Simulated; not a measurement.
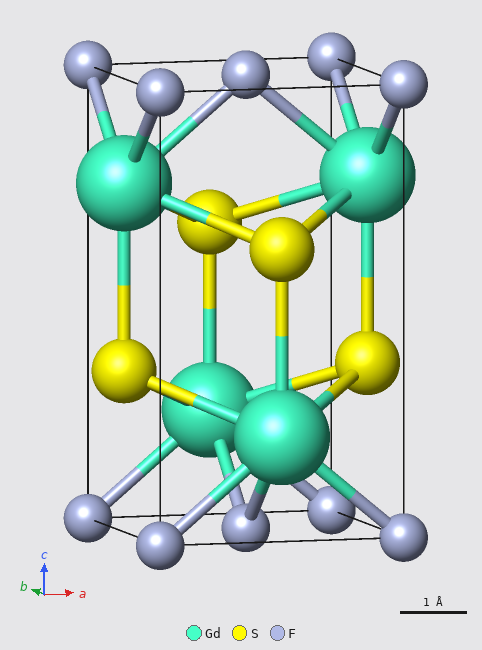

Structure drawing (ball-and-stick), viewed slightly off an axis. The lines enclose the conventional unit cell; boundary atoms appear with their images. Cell: a = 3.85 Å, b = 3.85 Å, c = 6.92 Å, α = 90.00°, β = 90.00°, γ = 90.00°.

Its origin is a structure as deposited in the Crystallography Open Database. Earlier steps of the study may have refined or changed the cell and positions. The program was used for an electronic-structure calculation on it.

### Characterise what is shown.

This is GdSF. Symmetry: P4/nmm (No. 129), primitive tetragonal lattice. The structure is of the kind named PbFCl type. With Z = 2, the cell contains 2 Gd, 2 S, 2 F. Around each Gd lie five S and four F (about 2.9 Å to S, 2.5 Å to F). The neighbours of S are five Gd at about 2.9 Å. F bonds to four Gd in a distorted tetrahedral arrangement at about 2.5 Å. The bonds build a three-dimensional framework.

Run with DFT HSE06, scalar-relativistic, plane waves, PAW and these settings: plane waves to 420 eV, a 4×4×4 mesh of k-points, Gaussian smearing of 0.05 eV, collinear spins.

### Which atoms carry magnetic moments in this run, and how do they order?

The state reached is ferromagnetic. Sizes: Gd 6.9 μB; net moment 14.0 μB in the run's cell of 6 atoms.

### Is it conducting or gapped at this level?

A semiconductor at this level, with a gap of 1.92 eV on the k-mesh.

### Is the geometry at rest?

No. The largest force is 0.11 eV/Å, on Gd. The pressure is -1.5 GPa, so the cell would contract.

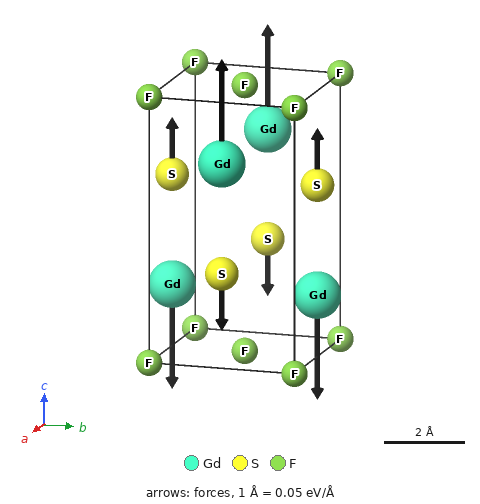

The forces as arrows. The run's cell of 6 atoms is drawn.

Timing: the HSE06 single point behind this (6 atoms in its input) needed 84 s of wall time on 4 threads of Arm Neoverse V1, with a peak memory of 2.1 GiB. Command: `dft run input.yaml --threads 4 --pin off --max-ram 8192MiB --backend cpu --events-out ev --progress --plain --runs-dir out`. The host was shared, so the time is rough. The program was a development build.
